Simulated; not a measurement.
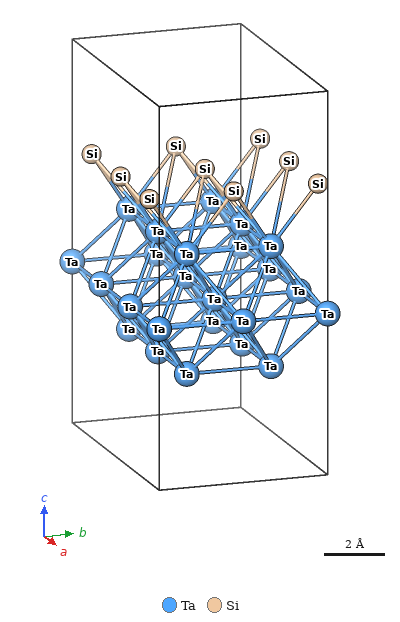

Figure 1. The input geometry (ball-and-stick view of the 3 × 2 repeat of the cell, with the vacuum cut short, seen slightly off an axis).

**Geometry relaxation of Ta3Si**

System: Ta3Si (slab, 4 atoms in the cell).
Method: DFT PBE, scalar-relativistic, plane waves, PAW, PAW set soft_1, no spin polarisation.

The structure derives from an entry of the Crystallography Open Database. The input holds or restrains some coordinates.

### Input file
```yaml
crystal:
  lattice:
    - [2.9861803524, 0.0, 0.0]
    - [0.0, 2.9861803524, 0.0]
    - [0.0, 0.0, 19.6753827427]
  atoms:
    - { symbol: Ta, position: [0.5, 0.5, 0.20329973] }
    - { symbol: Ta, position: [0.0, 0.0, 0.3094166864] }
    - { symbol: Ta, position: [0.5, 0.5, 0.4155132761] }
    - { symbol: Si, position: [0.6666666667, 1.0, 0.5257923036] }
basis:
  ecutwfc: 420
kpoints:
  mp_grid: { grid: [9, 9, 1] }
hamiltonian:
  xc: pbe
  pseudopotentials: { kind: paw, paw: { folder: soft_1 } }
scf:
  occupations: { method: gaussian, width: 0.1 }
output:
  forces: true
  eigenvalues: true
relax:
  adjacent_minimum: "off"
  f_tol: 0.025
  max_steps: 16
  constraints: [{ sites: [0, 1, 2] }, { sites: [3], fix: xy }]
efield:
  axis: 3
  dipole_correction: true
  ramp_width: 0.04
```

Run on 1 thread of Intel Xeon (Granite Rapids), 32 GiB of memory available, shared host.

Run as:
```bash
dft run input.yaml --threads 1 --pin off --max-ram 3072MiB --backend cpu --events-out ev --progress --plain --runs-dir out
```

### Output
```
Engine: dft, x86_64-unknown-linux-gnu
Pseudopotentials: kind: paw
Pseudopotential: Ta, paw, valence charge 13, recommended cutoff 420 eV (normal), [file]
Pseudopotential: Si, paw, valence charge 4, recommended cutoff 420 eV (normal), [file]
Functional definition: PBE
  parameter kappa = 0.804
  parameter beta = 0.06672455060314922
  exchange = pbe_x(kappa = kappa, mu = beta*pi^2/3)
  correlation = pbe_c(beta = beta)
Crystal: 4 atoms, lattice volume = 175.451 Å³
Basis set: ecut = 420 eV, 3317 PW (Γ), exchange–correlation on 40×40×270 points (8 copies of the dense FFT grid, shifted against one another)
Bands: 26, of which v1, the nominal top of the filled ones, is band 22 counted from 1 (21 counted from 0)
Symmetry: 2 space group operations
Space group: Pm (ITA 6), of the structure as read, at distance tolerance 5.6e-5 Å
k-points: 25 of 81 (time reversal used)
Non-local potential: Ta, projectors of the file, l = 0: 3, l = 1: 2, l = 2: 2, l = 3: 1
Non-local potential: Si, projectors of the file, l = 0: 2, l = 1: 2, l = 2: 1
PAW form: soft (Blöchl's): semilocal exchange-correlation on the pseudo side does not see the compensation charge
PAW one-centre angular grid: Ta, 590 points (default); XC on 64 Gauss nodes
PAW one-centre angular grid: Si, 110 points (default); XC on 64 Gauss nodes
Initial density: superposition of atomic densities (neutral atoms: chi_scale 0, normalization atom)
Initial wavefunctions: pseudopotential atomic-orbital guess
Functional: x = pbe(κ = 0.804, μ = 0.2195149727645171), c = pbe(β = 0.06672455060314922)
SCF iter   1: F=—  HF=-30434.341235 eV  |F-HF|=—  |Δ(HF+E_count)|=         —  Δρ=3.93e-2  dr2=3.08e1  ethr=3.10e-3  p=-0.000 e·Å  D=-1.59e-6 V/Å  ΔV_dip=0.00 eV  dr2_dipole=1.83e0  V_vac-E_F(+/−)=6.80/6.80 eV  ⟨swp⟩=8.5  Hψ=3398  notcnv=0
efield: sawtooth ramp at fractional position 0.8445 (placed from the atoms, in the widest stretch of the axis that holds none; the zero of the levels goes with the place), width 0.0400; the density the first Hamiltonian is built on has a dipole p = -0.000 e·Å; the dipole correction subtracts the counter field D = -1.59e-6 V/Å, which shifts the + side's vacuum level by +0.00 eV against the − side's; the planar-averaged density in the ramp window peaks in size at 2.9e-6 e/Å³
preconditioner: auto → LDOS  [metal: Δε(μ)=0.047 eV  Ē_g=4.093 eV  σ=0.100 eV  W_gap=0.26  n_scr=24 (ndim 8)  ℏωp=12.2 eV  f_vac=0.468  D(μ)=5.78/eV (n_scr^D=42)  β→1.0]
SCF iter   2: F=—  HF=-30432.791539 eV  |F-HF|=—  |Δ(HF+E_count)|=    1.55e0  Δρ=2.28e-2  dr2=8.62e0  ethr=3.10e-3  p=-0.132 e·Å  D=-1.36e-1 V/Å  ΔV_dip=2.68 eV  dr2_dipole=4.16e0  V_vac-E_F(+/−)=5.47/2.79 eV  ⟨swp⟩=4.2  Hψ=1701  notcnv=0
SCF iter   3: F=—  HF=-30432.330325 eV  |F-HF|=—  |Δ(HF+E_count)|=   4.61e-1  Δρ=6.10e-3  dr2=2.04e-1  ethr=3.10e-3  p=-0.045 e·Å  D=-4.63e-2 V/Å  ΔV_dip=0.91 eV  dr2_dipole=2.20e-2  V_vac-E_F(+/−)=5.63/4.71 eV  ⟨swp⟩=3.4  Hψ=1473  notcnv=0  defer=3
SCF iter   4: F=—  HF=-30432.318860 eV  |F-HF|=—  |Δ(HF+E_count)|=   1.15e-2  Δρ=2.43e-3  dr2=3.61e-2  ethr=4.73e-4  p=-0.044 e·Å  D=-4.57e-2 V/Å  ΔV_dip=0.90 eV  dr2_dipole=1.94e-2  V_vac-E_F(+/−)=5.40/4.50 eV  ⟨swp⟩=2.1  Hψ=1190  notcnv=0  defer=3
SCF iter   5: F=—  HF=-30432.315502 eV  |F-HF|=—  |Δ(HF+E_count)|=   3.36e-3  Δρ=6.45e-4  dr2=3.57e-3  ethr=8.39e-5  p=-0.038 e·Å  D=-3.95e-2 V/Å  ΔV_dip=0.78 eV  dr2_dipole=2.35e-3  V_vac-E_F(+/−)=5.34/4.56 eV  ⟨swp⟩=2.6  Hψ=1187  notcnv=0  defer=3
SCF iter   6: F=—  HF=-30432.315543 eV  |F-HF|=—  |Δ(HF+E_count)|=   4.10e-5  Δρ=1.59e-4  dr2=1.77e-4  ethr=8.30e-6  p=-0.036 e·Å  D=-3.70e-2 V/Å  ΔV_dip=0.73 eV  dr2_dipole=1.58e-4  V_vac-E_F(+/−)=5.32/4.59 eV  ⟨swp⟩=1.5  Hψ=746  notcnv=0  defer=3
SCF iter   7: F=-30432.315569 eV  HF=-30432.315567 eV  |F-HF|=1.61e-6  |Δ(HF+E_count)|=   2.46e-5  Δρ=3.90e-5  dr2=2.13e-6  ethr=3.63e-8  p=-0.035 e·Å  D=-3.57e-2 V/Å  ΔV_dip=0.70 eV  dr2_dipole=1.67e-9  V_vac-E_F(+/−)=5.31/4.61 eV  ⟨swp⟩=10.6  Hψ=3809  notcnv=0
SCF 1 converged in 7 iterations: F = -30432.315569 eV  dr2 = 2.13e-6
  greatest PAW one-centre occupation: 0.999 electrons in one spin orbital (limit 2), on the Ta atom at site 1 (counted from 0), in its partial waves of l = 0
relax step   1: F+E_penalty+E_count = -30432.31556883 eV  Δ(F+E_penalty+E_count) = +0.000e0 eV  max|allowed force component| = 8.361e-3 eV/Å  Δτ_max = 0.0000 Å  (7 SCF iters, dr2 threshold 1.56e-5 eV, accepted)
Initial density: handed on by an earlier stage of this run
Initial wavefunctions: those handed on with the density
iter 1 solved again at ethr=4.98e-9 eV; its pass at ethr=3.10e-3 eV (dr2=2.14e-6 eV) is discarded
SCF iter   1: F=—  HF=-30432.315537 eV  |F-HF|=—  |Δ(HF+E_count)|=         —  Δρ=3.90e-5  dr2=2.14e-6  ethr=4.98e-9  p=-0.035 e·Å  D=-3.57e-2 V/Å  ΔV_dip=0.70 eV  dr2_dipole=1.43e-9  V_vac-E_F(+/−)=5.31/4.61 eV  ⟨swp⟩=1.0  Hψ=1900  notcnv=0
efield: sawtooth ramp at fractional position 0.8445 (handed on by an earlier solve), width 0.0400; the density the first Hamiltonian is built on has a dipole p = -0.035 e·Å; the dipole correction subtracts the counter field D = -3.57e-2 V/Å, which shifts the + side's vacuum level by +0.70 eV against the − side's; the planar-averaged density in the ramp window peaks in size at 9.5e-6 e/Å³
preconditioner: auto → LDOS  [metal: Δε(μ)=0.017 eV  Ē_g=3.719 eV  σ=0.100 eV  W_gap=0.09  n_scr=24 (ndim 8)  ℏωp=12.2 eV  f_vac=0.473  D(μ)=3.80/eV (n_scr^D=12)  β→1.0]
SCF iter   2: F=—  HF=-30432.315569 eV  |F-HF|=—  |Δ(HF+E_count)|=   3.20e-5  Δρ=1.03e-5  dr2=2.94e-7  ethr=4.98e-9  p=-0.035 e·Å  D=-3.56e-2 V/Å  ΔV_dip=0.70 eV  dr2_dipole=8.45e-9  V_vac-E_F(+/−)=5.31/4.61 eV  ⟨swp⟩=2.1  Hψ=924  notcnv=0
SCF iter   3: F=—  HF=-30432.315570 eV  |F-HF|=—  |Δ(HF+E_count)|=   1.97e-7  Δρ=4.07e-6  dr2=1.02e-7  ethr=2.33e-10  p=-0.035 e·Å  D=-3.56e-2 V/Å  ΔV_dip=0.70 eV  dr2_dipole=1.28e-9  V_vac-E_F(+/−)=5.31/4.61 eV  ⟨swp⟩=6.1  Hψ=2653  notcnv=0
SCF iter   4: F=-30432.315570 eV  HF=-30432.315570 eV  |F-HF|=3.83e-9  |Δ(HF+E_count)|=   3.30e-9  Δρ=9.28e-7  dr2=4.81e-9  ethr=2.33e-10  p=-0.034 e·Å  D=-3.56e-2 V/Å  ΔV_dip=0.70 eV  dr2_dipole=4.38e-15  V_vac-E_F(+/−)=5.31/4.61 eV  ⟨swp⟩=5.0  Hψ=2424  notcnv=0
SCF 2 converged in 4 iterations: F = -30432.315570 eV  dr2 = 4.81e-9
relax step   2: F+E_penalty+E_count = -30432.31556961 eV  Δ(F+E_penalty+E_count) = -7.819e-7 eV  max|allowed force component| = 8.182e-3 eV/Å  Δτ_max = 0.0000 Å  (4 SCF iters, accepted)
```

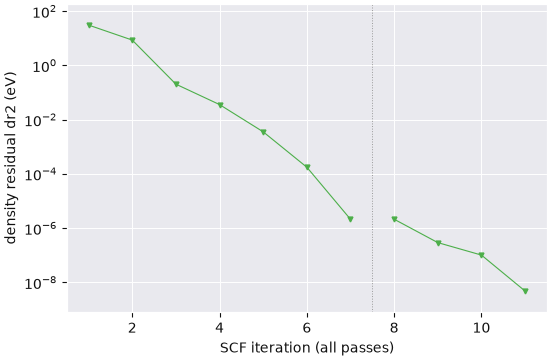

Figure 2. Convergence of the self-consistent field: density residual dr2 against the SCF iteration. The dotted lines part the SCF passes of the relaxation: geometry steps, rejected trials and re-solves on a re-selected basis. The passes take 7 and 4 iterations.

```
SCF converged after 4 iterations
Free energy (F): -30432.315570 eV
Harris-Foulkes:  -30432.315570 eV  (|F-HF|=3.83e-9)
Internal energy: -30432.296560 eV  (E = F + TS)
E sigma→0 (E₀):  -30432.306065 eV
Entropy (-TS):   -0.019010 eV (-4.752 meV/atom)
Fermi energy:    3.849170 eV
Dipole field:    D = -0.035564 V/Å  (p = -0.034483 e·Å, saw-weighted, corrected)
Work function:   Φ+ = 5.3082 eV   Φ− = 4.6084 eV
Levels:          The Fermi level and band energies are counted from a zero that moves with the ramp; work functions are not
--- Per-component energies (eV) ---
  E_band       = -909.582651
  E_kinetic    = 1207.558542
  E_local      = -26687.778828  (includes V_loc(G=0)·N_el)
  E_nonlocal   = -10.997466
  E_hartree    = 12816.039851
  E_xc         = -1013.774335
  E_vxc        = -739.965366  (∫ρ·V_xc dr)
  E_paw        = -25424.126110  (= ΣΔE_a)
  E_vpaw       = -309.418773  (= ΣTr[D̂ρ^β])
  E_aug_tail   = 0.000320  (compensation charges beyond the density's cutoff)
  E_efield     = 0.000613  (sawtooth field / dipole correction)
  E_vefield    = -1.052103  (∫n·V_field dr)
  E_ewald      = 8680.780853
  E_smearing   = -0.019010  (= −TS)
  E_closure    = -0.000000  (closes the sum)
  Σ components = -30432.315570   (vs F -30432.315570, Δ=0.00e0)
--- Forces (eV/Å), atoms counted from 1 ---
  atom   1  Ta     0.05099691     0.00000000     0.16463257
  atom   2  Ta    -0.03341149     0.00000000    -0.75421275
  atom   3  Ta    -0.43433121     0.00000000     0.59777905
  atom   4  Si     0.41674718     0.00000000    -0.00818230
  max |Σ_I F_I| component: 1.66e-5 eV/Å
--- Band table (eV; the first three rows and the last of 25) ---
  k-point 0: bands = ["-64.2088", "-63.9041", "-63.8337", "-30.8937", "-30.5366", "-30.4024", "-30.4012", "-30.1870", "-30.1562", "-30.0872", "-30.0016", "-29.9634", "-5.5252", "-3.3008", "-1.2587", "-0.4931", "0.7044", "1.8420", "2.7379", "3.4494", "3.5367", "4.5393", "4.6404", "5.4038", "5.8893", "6.0852"]
  k-point 1: bands = ["-64.2051", "-63.8993", "-63.8320", "-30.8799", "-30.5722", "-30.4357", "-30.3918", "-30.2419", "-30.1779", "-30.0705", "-30.0146", "-30.0031", "-5.3187", "-3.0224", "-1.0030", "-0.2233", "0.9145", "1.9473", "2.6934", "3.4576", "3.6393", "4.3633", "4.7087", "4.7985", "5.4225", "5.9350"]
  k-point 2: bands = ["-64.1957", "-63.8869", "-63.8280", "-30.8555", "-30.6977", "-30.5030", "-30.3814", "-30.3677", "-30.1633", "-30.1498", "-30.0513", "-30.0091", "-4.7366", "-2.2793", "-0.4490", "0.3535", "1.5116", "2.0849", "2.6980", "3.2776", "3.4282", "4.0833", "4.3188", "4.8182", "5.2664", "5.3613"]
  k-point 24: bands = ["-64.1507", "-63.8323", "-63.7960", "-30.9057", "-30.9027", "-30.6849", "-30.6506", "-30.6203", "-30.4031", "-30.3659", "-30.2657", "-30.2443", "-0.9282", "-0.0453", "0.2067", "0.9330", "1.0900", "1.2837", "2.0186", "2.9434", "3.1805", "3.7432", "5.2377", "5.5733", "6.2086", "6.8097"]
--- Relaxed structure (2 steps of the walk, 2 accepted, 0 SCFs on fresh bases) ---
  F+E_penalty+E_count = -30432.31556961 eV   max|allowed force component| = 8.182e-3 eV/Å
  atoms:
    - { symbol: Ta, position: [0.5, 0.5, 0.20329973] }
    - { symbol: Ta, position: [0.0, 0.0, 0.3094166864] }
    - { symbol: Ta, position: [0.5, 0.5, 0.4155132761] }
    - { symbol: Si, position: [0.6666666667, 1.0, 0.5257923035999998] }
```

### Trajectory as extended XYZ (Å, eV, eV/Å), 2 frames, from step=1 to step=2
```
4
Lattice="2.9862 0.0000 0.0000 0.0000 2.9862 0.0000 0.0000 0.0000 19.6754" Properties=species:S:1:pos:R:3:forces:R:3 step=1 energy=-30432.31557
Ta    1.4931    1.4931    4.0000    0.0510   0.0000   0.1647
Ta    0.0000    0.0000    6.0879   -0.0334   0.0000  -0.7543
Ta    1.4931    1.4931    8.1754   -0.4343   0.0000   0.5983
Si    1.9908    2.9862   10.3452    0.4167   0.0000  -0.0084
4
Lattice="2.9862 0.0000 0.0000 0.0000 2.9862 0.0000 0.0000 0.0000 19.6754" Properties=species:S:1:pos:R:3:forces:R:3 step=2 energy=-30432.31557
Ta    1.4931    1.4931    4.0000    0.0510   0.0000   0.1646
Ta    0.0000    0.0000    6.0879   -0.0334   0.0000  -0.7542
Ta    1.4931    1.4931    8.1754   -0.4343   0.0000   0.5978
Si    1.9908    2.9862   10.3452    0.4167   0.0000  -0.0082
```

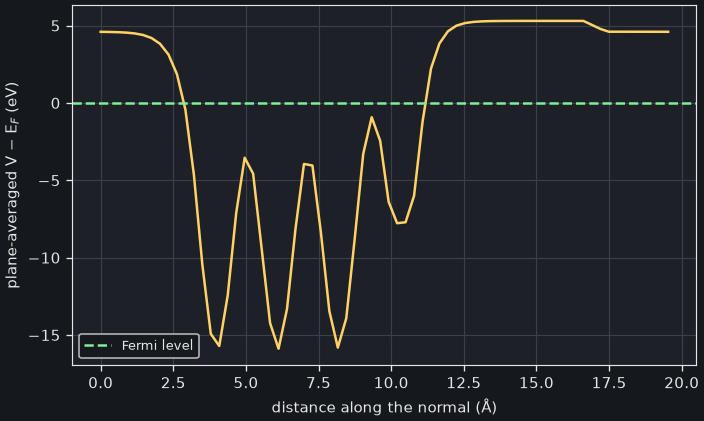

Figure 3. Plane average of the electrostatic potential energy of an electron across the cell, from the Fermi level. The vacuum level lies 5.31 eV above the Fermi level on the upper side and 4.61 eV on the lower.

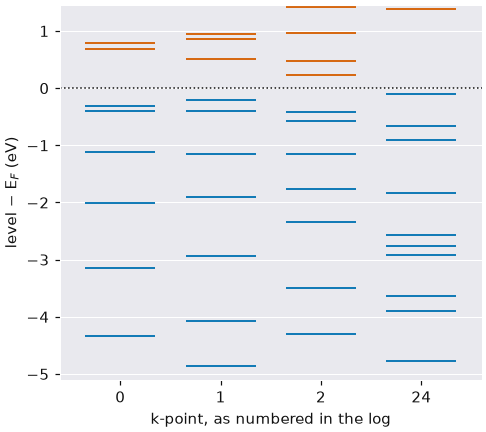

Figure 4. Kohn–Sham levels near the Fermi level (dotted) at the few k-points that the log prints; levels within 0.02 eV of each other stand side by side. The system is metallic on the full mesh.

### Results in brief

```csv
quantity,value
outcome,converged under the restraints of the input
electrons treated,43
free energy,−30432.3156 eV
"work function, top face",5.31 eV
"work function, bottom face",4.61 eV
Fermi energy,3.849 eV
gap on the k-point mesh,none (metallic)
final volume,175.45 Å³
work function (upper face),5.31 eV
"largest force (length of the vector) at the end, held atoms and coordinates included",0.755 eV/Å
wall time,13 s
peak memory,0.45 GiB
```

### Notes

Spin–orbit coupling is left out, which matters for Ta.
